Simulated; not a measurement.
**AlGaN2: single-point calculation**

The run: single-point calculation of AlGaN2 (4 atoms in the cell). Method and program: DFT, PBE, plane waves, PAW, no spin polarisation.

The structure derives from a Materials Project entry. Some settings of this run were made unusual or wrong on purpose. Figures and captions count atoms from 1; the log counts them from 0 in places.

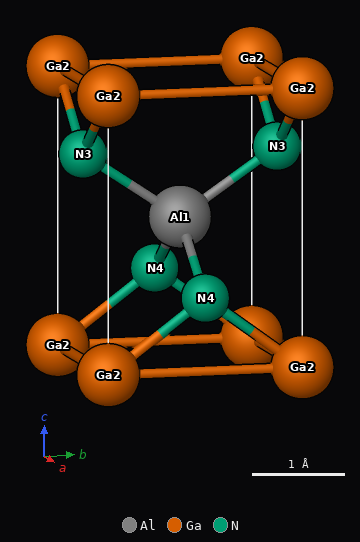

The structure (ball-and-stick view of the cell of the calculation, seen slightly off an axis; atoms are numbered from 1 in the order of the input).

Input
```yaml
crystal:
  lattice:
    - [2.19909104, 0.0, 0.0]
    - [0.0, 2.19909104, 0.0]
    - [0.0, 0.0, 3.09643809]
  atoms:
    - { symbol: Al, position: [0.5, 0.5, 0.5] }
    - { symbol: Ga, position: [0.0, 0.0, 0.0] }
    - { symbol: "N", position: [0.5, 0.0, 0.738278007] }
    - { symbol: "N", position: [0.0, 0.5, 0.261721993] }
basis:
  ecutwfc: 420
kpoints:
  mp_grid: { grid: [8, 8, 6] }
hamiltonian:
  xc: pbe
scf:
  occupations: { method: fixed }
  max_iter: 100
output:
  forces: true
  eigenvalues: true
  stress: true
```

Launched with:
```bash
dft run input.yaml --threads 1 --pin off --max-ram 3072MiB --backend cpu --events-out ev --progress --plain --runs-dir out
```

What the program printed
```
Engine: dft, x86_64-unknown-linux-gnu
Pseudopotentials: kind: paw
Pseudopotential: Al, paw, valence charge 3, recommended cutoff 420 eV (normal), Al.paw
Pseudopotential: Ga, paw, valence charge 13, recommended cutoff 420 eV (normal), Ga.paw
Pseudopotential: N, paw, valence charge 5, recommended cutoff 420 eV (normal), N.paw
Functional definition: PBE
  parameter kappa = 0.804
  parameter beta = 0.06672455060314922
  exchange = pbe_x(kappa = kappa, mu = beta*pi^2/3)
  correlation = pbe_c(beta = beta)
Crystal: 4 atoms, lattice volume = 14.974 Å³
Basis set: ecut = 420 eV, 287 PW (Γ), exchange–correlation on 30×30×48 points (8 copies of the dense FFT grid, shifted against one another)
Bands: 17, of which v1, the nominal top of the filled ones, is band 13 counted from 1 (12 counted from 0)
Symmetry: 8 space group operations
Space group: P-4m2 (ITA 115), of the structure as read, at distance tolerance 2.5e-5 Å
k-points: 60 of 384 (time reversal used)
Non-local potential: Al, projectors of the file, l = 0: 2, l = 1: 2, l = 2: 1
Non-local potential: Ga, projectors of the file, l = 0: 2, l = 1: 2, l = 2: 3, l = 3: 1
Non-local potential: N, projectors of the file, l = 0: 2, l = 1: 2, l = 2: 1
PAW form: soft (Blöchl's): semilocal exchange-correlation on the pseudo side does not see the compensation charge
PAW one-centre angular grid: Al, 110 points (default); XC on 64 Gauss nodes
PAW one-centre angular grid: Ga, 590 points (default); XC on 64 Gauss nodes
PAW one-centre angular grid: N, 110 points (default); XC on 64 Gauss nodes
Initial density: superposition of atomic densities (neutral atoms: chi_scale 0, normalization atom), corrected by the library's trained network
Initial wavefunctions: pseudopotential atomic-orbital guess
Functional: x = pbe(κ = 0.804, μ = 0.2195149727645171), c = pbe(β = 0.06672455060314922)
SCF iter   1: F=—  HF=-5027.375419 eV  |F-HF|=—  |Δ(HF+E_count)|=         —  Δρ=9.07e-2  dr2=8.17e-1  ethr=1.77e-3  ⟨swp⟩=5.9  Hψ=5838  notcnv=0  defer=120
preconditioner: auto → none  [insulator: Δε(μ)=3.269 eV  Ē_g=26.232 eV  n_scr=6 (ndim 8)  ℏωp=48.9 eV  f_vac=0.002  ε∞_Penn≈4.5]
SCF iter   2: F=—  HF=-5027.169611 eV  |F-HF|=—  |Δ(HF+E_count)|=   2.06e-1  Δρ=3.54e-2  dr2=6.64e-2  ethr=1.77e-3  ⟨swp⟩=4.0  Hψ=2655  notcnv=0  defer=119
SCF iter   3: F=—  HF=-5027.187428 eV  |F-HF|=—  |Δ(HF+E_count)|=   1.78e-2  Δρ=1.09e-2  dr2=6.43e-3  ethr=2.55e-4  ⟨swp⟩=3.6  Hψ=2242  notcnv=0  defer=120
SCF iter   4: F=—  HF=-5027.189828 eV  |F-HF|=—  |Δ(HF+E_count)|=   2.40e-3  Δρ=4.68e-3  dr2=1.84e-3  ethr=2.47e-5  ⟨swp⟩=3.8  Hψ=2443  notcnv=0  defer=120
SCF iter   5: F=—  HF=-5027.188995 eV  |F-HF|=—  |Δ(HF+E_count)|=   8.34e-4  Δρ=7.28e-4  dr2=2.20e-5  ethr=7.09e-6  ⟨swp⟩=3.3  Hψ=2422  notcnv=0  defer=120
SCF iter   6: F=—  HF=-5027.188981 eV  |F-HF|=—  |Δ(HF+E_count)|=   1.35e-5  Δρ=5.30e-5  dr2=1.53e-7  ethr=8.46e-8  ⟨swp⟩=3.1  Hψ=2166  notcnv=0  defer=120
SCF iter   7: F=-5027.188981 eV  HF=-5027.188981 eV  |F-HF|=4.93e-10  |Δ(HF+E_count)|=   4.22e-8  Δρ=7.10e-6  dr2=2.22e-9  ethr=3.85e-10  ⟨swp⟩=13.9  Hψ=9002  notcnv=0
SCF 1 converged in 7 iterations: F = -5027.188981 eV  dr2 = 2.22e-9
  greatest PAW one-centre occupation: 1.428 electrons in one spin orbital (limit 2), on the Al atom at site 0 (counted from 0), in its partial waves of l = 2
SCF converged after 7 iterations
Free energy (F): -5027.188981 eV
Harris-Foulkes:  -5027.188981 eV  (|F-HF|=4.93e-10)
Internal energy: -5027.188981 eV  (E = F + TS)
E sigma→0 (E₀):  -5027.188981 eV
Fermi energy:    32.881156 eV
--- Per-component energies (eV) ---
  E_band       = 501.045535
  E_kinetic    = 557.479405
  E_local      = -1507.432494  (includes V_loc(G=0)·N_el)
  E_nonlocal   = 590.668958
  E_hartree    = 809.255476
  E_xc         = -270.538474
  E_vxc        = -292.188007  (∫ρ·V_xc dr)
  E_paw        = -2730.306489  (= ΣΔE_a)
  E_vpaw       = -465.994880  (= ΣTr[D̂ρ^β])
  E_aug_tail   = 0.000416  (compensation charges beyond the density's cutoff)
  E_ewald      = -2476.315778
  E_smearing   = -0.000000  (= −TS)
  E_closure    = 0.000000  (closes the sum)
  Σ components = -5027.188981   (vs F -5027.188981, Δ=0.00e0)
--- Forces (eV/Å), atoms counted from 1 ---
  atom   1  Al    -0.00000000     0.00000000     0.00000000
  atom   2  Ga     0.00000000    -0.00000000    -0.00000000
  atom   3  N     -0.00000000    -0.00000000    -8.13810229
  atom   4  N     -0.00000000     0.00000000     8.13810229
  max |Σ_I F_I| component: 3.27e-16 eV/Å
--- Stress (GPa, compression-positive) ---
     1747.345733       0.000000       0.000000
        0.000000    1747.345733       0.000000
        0.000000       0.000000    1720.544955
  P = ⅓ Tr σ = 1738.4121 GPa (17384.121 kbar)
--- Band table (eV; the first three rows and the last of 60) ---
  k-point 0: bands = ["4.3528", "9.7411", "12.1252", "13.3382", "13.3382", "15.7604", "17.4055", "22.4287", "26.0727", "26.0727", "29.5477", "32.8812", "32.8812", "38.7776", "44.3983", "46.4988", "53.7706"]
  k-point 1: bands = ["4.7031", "9.5580", "12.0710", "13.3101", "13.3101", "15.7617", "16.1675", "23.8843", "26.2534", "26.2534", "29.4937", "32.6224", "32.6224", "38.9497", "44.6073", "46.9688", "52.7206"]
  k-point 2: bands = ["5.6671", "8.8618", "11.8964", "13.2546", "13.2546", "14.6896", "15.7644", "25.8856", "26.6525", "26.6525", "29.4602", "32.0770", "32.0770", "39.8611", "44.3625", "47.9340", "49.7505"]
  k-point 59: bands = ["10.4138", "10.4138", "11.7494", "14.7603", "14.9896", "19.4275", "19.4275", "20.1128", "23.4597", "23.4987", "23.4987", "24.4423", "26.0619", "40.9123", "40.9123", "49.0251", "51.1586"]
```

Outcome

```csv
quantity,value
outcome,converged
space group (tolerance 0.01 Å),P-4m2 (115)
electrons treated,26
free energy,−5027.1890 eV
Fermi energy,32.881 eV
gap on the k-point mesh,3.01 eV
pressure,1738.41 GPa
largest force (length of the vector),8.138 eV/Å
hardware,"1 thread of Intel Xeon @ 2.90GHz (Ice Lake), 32 GiB of memory available, shared host"
wall time,2 s
peak memory,0.34 GiB
```

The input was spoiled on purpose: a lattice far too small (`crystal.lattice`). The atoms are squeezed together and the pressure is enormous. The run converged all the same; its numbers are those of the faulty input and shouldn't be used.
